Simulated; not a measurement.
## Single-point calculation of MoTe2

- system: MoTe2 (P6₃/mmc, 6 atoms in the cell)
- method: DFT, PBE, plane waves, PAW, Ueff = 5 eV on Mo d, no spin polarisation

The structure derives from a Materials Project entry. Figures and captions count atoms from 1; the log counts them from 0 in places.

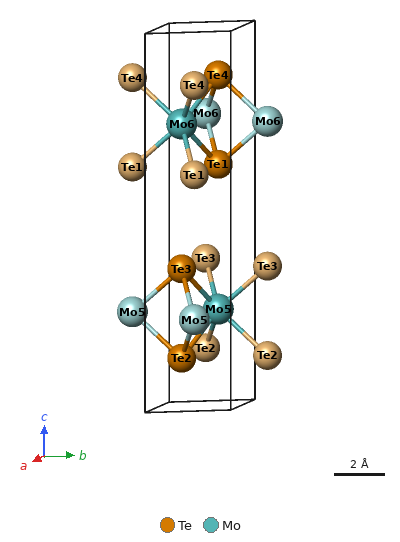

*The structure as given in the input (ball-and-stick view of the cell of the calculation, seen slightly off an axis; neighbours outside the cell are drawn fainter; atoms are numbered from 1 in the order of the input).*

Near neighbours in the crystal (not all of them lie inside the picture): Te has 3 Mo at 2.74 Å; Mo has 6 Te at 2.74 Å.

**The input**
```yaml
crystal:
  lattice:
    - [3.5566632399, 0.0, 0.0]
    - [-1.77833162, 3.0801607185, 0.0]
    - [0.0, 0.0, 15.3316106746]
  atoms:
    - { symbol: Te, position: [0.3333333333, 0.6666666667, 0.6320701694] }
    - { symbol: Te, position: [0.6666666667, 0.3333333333, 0.1320701694] }
    - { symbol: Te, position: [0.6666666667, 0.3333333333, 0.3679298306] }
    - { symbol: Te, position: [0.3333333333, 0.6666666667, 0.8679298306] }
    - { symbol: Mo, position: [0.3333333333, 0.6666666667, 0.25] }
    - { symbol: Mo, position: [0.6666666667, 0.3333333333, 0.75] }
basis:
  ecutwfc: 420
kpoints:
  mp_grid: { grid: [12, 12, 2] }
hamiltonian:
  xc: pbe
  hubbard: { sites: [{ species: Mo, l: d, u_eff: 5.0 }], double_counting: amf }
scf:
  occupations: { method: gaussian, width: 0.02 }
output:
  forces: true
  eigenvalues: true
  stress: true
```

Run as:
```bash
dft run input.yaml --threads 8 --pin off --max-ram 20480MiB --backend cpu --events-out ev --progress --plain --runs-dir out
```

**What the program printed**
```
Te: projections on atomic orbitals take those of the free atom [Kr] 4d10 5s2 5p4, of charge +0.00 (hamiltonian.pseudopotentials.projection_atoms); the dataset's partial waves leave at most 7.8e-6 of an orbital's norm unspanned inside its sphere
Mo: projections on atomic orbitals take those of the free atom [Ar 3d10] 4s2 4p6 4d5 5s1, of charge +0.00 (hamiltonian.pseudopotentials.projection_atoms); the dataset's partial waves leave at most 6.0e-6 of an orbital's norm unspanned inside its sphere
Engine: dft, x86_64-unknown-linux-gnu
Pseudopotentials: kind: paw
Pseudopotential: Te, paw, valence charge 16, recommended cutoff 420 eV (normal), Te.paw
Pseudopotential: Mo, paw, valence charge 14, recommended cutoff 420 eV (normal), Mo.paw
Functional definition: PBE
  parameter kappa = 0.804
  parameter beta = 0.06672455060314922
  exchange = pbe_x(kappa = kappa, mu = beta*pi^2/3)
  correlation = pbe_c(beta = beta)
Crystal: 6 atoms, lattice volume = 167.959 Å³
Basis set: ecut = 420 eV, 3237 PW (Γ), exchange–correlation on 48×48×216 points (8 copies of the dense FFT grid, shifted against one another)
Bands: 56, of which v1, the nominal top of the filled ones, is band 46 counted from 1 (45 counted from 0)
Symmetry: 24 space group operations
Space group: P63/mmc (ITA 194), of the structure as read, at distance tolerance 5.5e-5 Å
k-points: 38 of 288
Non-local potential: Te, projectors of the file, l = 0: 2, l = 1: 2, l = 2: 2, l = 3: 2
Non-local potential: Mo, projectors of the file, l = 0: 3, l = 1: 2, l = 2: 2, l = 3: 1
PAW form: soft (Blöchl's): semilocal exchange-correlation on the pseudo side does not see the compensation charge
PAW one-centre angular grid: Te, 590 points (default); XC on 64 Gauss nodes
PAW one-centre angular grid: Mo, 590 points (default); XC on 64 Gauss nodes
Initial density: superposition of atomic densities (chi_scale 0.1, normalization cell, long waves of neutral atoms under a Hubbard term (reshape's long-wave potential 0.02 eV rms, cloud 2.92 Å wide))
Initial wavefunctions: pseudopotential atomic-orbital guess
Functional: x = pbe(κ = 0.804, μ = 0.2195149727645171), c = pbe(β = 0.06672455060314922)
SCF iter   1: F=—  HF=-37835.044672 eV  |F-HF|=—  |Δ(HF+E_count)|=         —  Δρ=5.31e-2  dr2=6.98e0  ethr=3.10e-3  ⟨swp⟩=7.5  Hψ=8215  notcnv=0
preconditioner: auto → Resta (q_TF=auto, 2.468 Å⁻¹)  ε∞=6.0  [insulator: Δε(μ)=1.005 eV  Ē_g=7.667 eV  σ=0.020 eV  W_gap=1.00  n_scr=54 (ndim 8)  ℏωp=17.2 eV  f_vac=0.096  D(μ)=0.00/eV (n_scr^D=0)  ε∞_Penn≈6.0]
SCF iter   2: F=—  HF=-37833.926931 eV  |F-HF|=—  |Δ(HF+E_count)|=    1.12e0  Δρ=2.16e-2  dr2=3.21e0  ethr=3.10e-3  ⟨swp⟩=3.0  Hψ=3916  notcnv=0  defer=109
SCF iter   3: F=—  HF=-37833.610250 eV  |F-HF|=—  |Δ(HF+E_count)|=   3.17e-1  Δρ=1.39e-2  dr2=4.81e-1  ethr=3.10e-3  ⟨swp⟩=2.1  Hψ=2508  notcnv=0  defer=109
SCF iter   4: F=—  HF=-37833.499363 eV  |F-HF|=—  |Δ(HF+E_count)|=   1.11e-1  Δρ=2.17e-3  dr2=1.11e-2  ethr=5.23e-4  ⟨swp⟩=2.7  Hψ=3167  notcnv=0  defer=112
SCF iter   5: F=—  HF=-37833.502073 eV  |F-HF|=—  |Δ(HF+E_count)|=   2.71e-3  Δρ=9.94e-4  dr2=2.79e-3  ethr=1.20e-5  ⟨swp⟩=2.1  Hψ=2947  notcnv=0  defer=112
SCF iter   6: F=—  HF=-37833.502842 eV  |F-HF|=—  |Δ(HF+E_count)|=   7.70e-4  Δρ=2.58e-4  dr2=1.80e-4  ethr=3.03e-6  ⟨swp⟩=2.1  Hψ=3024  notcnv=0  defer=112
SCF iter   7: F=—  HF=-37833.503069 eV  |F-HF|=—  |Δ(HF+E_count)|=   2.27e-4  Δρ=1.18e-4  dr2=2.54e-5  ethr=1.95e-7  ⟨swp⟩=2.8  Hψ=4276  notcnv=0  defer=112
SCF iter   8: F=—  HF=-37833.503088 eV  |F-HF|=—  |Δ(HF+E_count)|=   1.90e-5  Δρ=6.61e-5  dr2=8.87e-6  ethr=2.76e-8  ⟨swp⟩=2.2  Hψ=3808  notcnv=0  defer=112
SCF iter   9: F=—  HF=-37833.503091 eV  |F-HF|=—  |Δ(HF+E_count)|=   3.16e-6  Δρ=2.17e-5  dr2=9.74e-7  ethr=9.64e-9  ⟨swp⟩=2.0  Hψ=3764  notcnv=0  defer=112
SCF iter  10: F=—  HF=-37833.503092 eV  |F-HF|=—  |Δ(HF+E_count)|=   8.52e-7  Δρ=8.32e-6  dr2=2.23e-7  ethr=1.06e-9  ⟨swp⟩=2.0  Hψ=3764  notcnv=0  defer=112
SCF iter  11: F=-37833.503092 eV  HF=-37833.503092 eV  |F-HF|=3.11e-8  |Δ(HF+E_count)|=   2.34e-7  Δρ=2.98e-6  dr2=2.10e-8  ethr=1.09e-10  ⟨swp⟩=12.8  Hψ=8994  notcnv=0
SCF 1 converged in 11 iterations: F = -37833.503092 eV  dr2 = 2.10e-8
  greatest PAW one-centre occupation: 0.998 electrons in one spin orbital (limit 2), on the Mo atom at site 5 (counted from 0), in its partial waves of l = 0
```

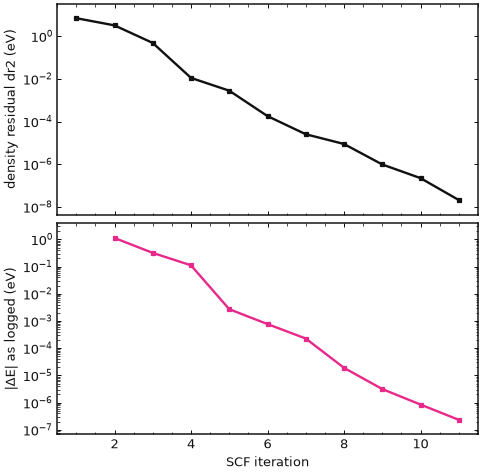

*Convergence of the self-consistent field: density residual dr2 and size of the energy change against the SCF iteration.*

The residual falls at every step.

```
SCF converged after 11 iterations
Free energy (F): -37833.503092 eV
Harris-Foulkes:  -37833.503092 eV  (|F-HF|=3.11e-8)
Internal energy: -37833.503092 eV  (E = F + TS)
E sigma→0 (E₀):  -37833.503092 eV
Fermi energy:    10.883810 eV
--- Per-component energies (eV) ---
  E_band       = -1311.201411
  E_kinetic    = 1605.570137
  E_local      = -9257.329403  (includes V_loc(G=0)·N_el)
  E_nonlocal   = -952.870605
  E_hartree    = 4989.178796
  E_xc         = -864.101817
  E_vxc        = -874.607114  (∫ρ·V_xc dr)
  E_hubbard    = -0.048272  (on-site DFT+U / exact-exchange correction)
  E_vhub       = -0.096522  (the Hubbard potential's part of the band-sum identity)
  E_paw        = -25053.760067  (= ΣΔE_a)
  E_vpaw       = -1810.233047  (= ΣTr[D̂ρ^β])
  E_aug_tail   = -0.000679  (compensation charges beyond the density's cutoff)
  E_ewald      = -8300.141182
  E_smearing   = -0.000000  (= −TS)
  E_closure    = 0.000000  (closes the sum)
  Σ components = -37833.503092   (vs F -37833.503092, Δ=0.00e0)
DFT+U double counting: amf (around mean field; hamiltonian.hubbard.double_counting)
--- Forces (eV/Å), atoms counted from 1 ---
  atom   1  Te    -0.00000000    -0.00000000    -0.00247116
  atom   2  Te    -0.00000000     0.00000000    -0.00247116
  atom   3  Te    -0.00000000     0.00000000     0.00247116
  atom   4  Te    -0.00000000    -0.00000000     0.00247116
  atom   5  Mo    -0.00000000    -0.00000000     0.00000000
  atom   6  Mo     0.00000000     0.00000000     0.00000000
  max |Σ_I F_I| component: 4.63e-18 eV/Å
--- Stress (GPa, compression-positive) ---
        0.205708      -0.000000       0.000000
       -0.000000       0.205708       0.000000
        0.000000       0.000000       0.005920
  P = ⅓ Tr σ = 0.1391 GPa (1.391 kbar)
--- Band table (eV; the first three rows and the last of 38) ---
  k-point 0: bands = ["-50.2621", "-50.2620", "-26.0463", "-26.0463", "-26.0463", "-26.0463", "-26.0356", "-26.0356", "-26.0356", "-26.0356", "-25.9776", "-25.9776", "-25.9774", "-25.9774", "-25.9667", "-25.9667", "-25.9666", "-25.9666", "-25.9532", "-25.9529", "-25.9443", "-25.9440", "-24.3549", "-24.3549", "-24.3011", "-24.3011", "-24.3011", "-24.3011", "-2.1215", "-2.0288", "-1.2185", "-1.0674", "5.1773", "5.7285", "8.0718", "8.8047", "8.8047", "8.8086", "8.8086", "9.5230", "9.5684", "9.6672", "9.6672", "9.6765", "9.6765", "10.1597", "13.4948", "13.4948", "13.5323", "13.5323", "13.7188", "13.7188", "13.7911", "13.7911", "15.5934", "16.5918"]
  k-point 1: bands = ["-50.2621", "-50.2621", "-26.0463", "-26.0463", "-26.0463", "-26.0463", "-26.0356", "-26.0356", "-26.0356", "-26.0356", "-25.9775", "-25.9775", "-25.9775", "-25.9775", "-25.9667", "-25.9667", "-25.9667", "-25.9667", "-25.9531", "-25.9531", "-25.9442", "-25.9442", "-24.3549", "-24.3549", "-24.3011", "-24.3011", "-24.3011", "-24.3011", "-2.0785", "-2.0785", "-1.1399", "-1.1399", "5.4202", "5.4202", "8.6478", "8.6478", "8.8066", "8.8066", "8.8066", "8.8066", "9.6718", "9.6718", "9.6718", "9.6718", "10.0378", "10.0378", "13.5106", "13.5106", "13.5106", "13.5106", "13.7579", "13.7579", "13.7579", "13.7579", "16.1545", "16.1545"]
  k-point 2: bands = ["-50.2615", "-50.2615", "-26.0457", "-26.0457", "-26.0449", "-26.0449", "-26.0366", "-26.0366", "-26.0344", "-26.0344", "-25.9781", "-25.9780", "-25.9778", "-25.9777", "-25.9685", "-25.9683", "-25.9669", "-25.9667", "-25.9527", "-25.9524", "-25.9437", "-25.9434", "-24.3507", "-24.3507", "-24.3095", "-24.3095", "-24.3026", "-24.3026", "-2.0280", "-1.9358", "-1.1508", "-1.0027", "5.2834", "5.8326", "8.0071", "8.5927", "8.5987", "8.8807", "8.8864", "9.0846", "9.5382", "9.5399", "9.5497", "9.6498", "10.0167", "10.1091", "13.1424", "13.1544", "13.2024", "13.2785", "13.5096", "13.5672", "13.5969", "13.6282", "15.9300", "17.0313"]
  k-point 37: bands = ["-50.2530", "-50.2530", "-26.0480", "-26.0480", "-26.0294", "-26.0294", "-26.0253", "-26.0253", "-26.0247", "-26.0247", "-25.9964", "-25.9964", "-25.9851", "-25.9851", "-25.9718", "-25.9718", "-25.9716", "-25.9716", "-25.9467", "-25.9467", "-25.9331", "-25.9331", "-24.4037", "-24.4037", "-24.3640", "-24.3640", "-24.2863", "-24.2863", "0.1399", "0.1399", "0.3856", "0.3856", "6.0632", "6.0632", "6.1037", "6.1037", "6.7095", "6.7095", "7.3842", "7.3842", "7.7015", "7.7015", "8.7576", "8.7576", "10.4348", "10.4348", "11.2862", "11.2862", "12.3699", "12.3699", "12.9095", "12.9095", "14.3393", "14.3393", "15.4811", "15.4811"]
Occupation matrices written to [file]
```

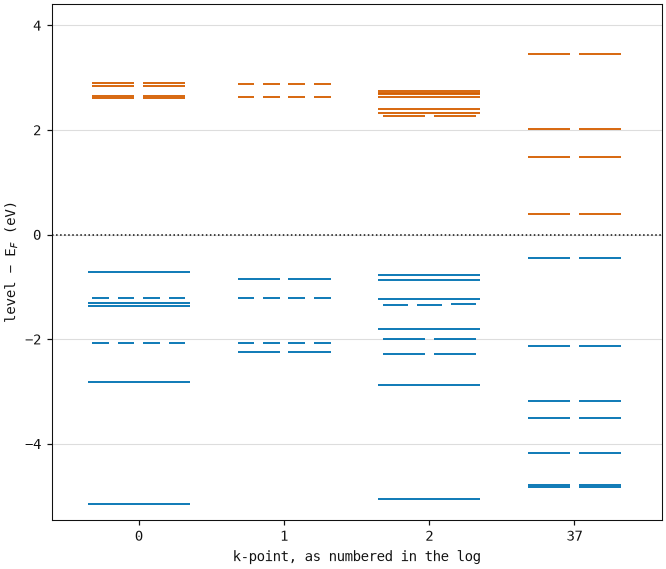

*Kohn–Sham levels near the Fermi level (dotted) at the few k-points that the log prints; levels within 0.02 eV of each other stand side by side.*

Among these points the highest filled and lowest empty levels are 0.85 eV apart; the gap on the full mesh, 0.80 eV, has an edge at a point that isn't printed.

**Summary**

- outcome: converged
- space group (tolerance 0.01 Å): P6₃/mmc (194)
- electrons treated: 92
- free energy: −37833.5031 eV
- Fermi energy: 10.884 eV
- gap on the k-point mesh: 0.80 eV
- pressure: 0.14 GPa
- largest force (length of the vector): 0.002 eV/Å
- hardware: 8 threads of Intel Xeon (Granite Rapids), 192 GiB of memory available, shared host
- wall time: 2.5 s (CPU time 16 s)
- peak memory: 1 GiB

Settings chosen away from the usual ones: hamiltonian.hubbard set to {"sites": [{"species": "Mo", "l": "d", "u_eff": 5.0}], "double_counting": "amf"}.
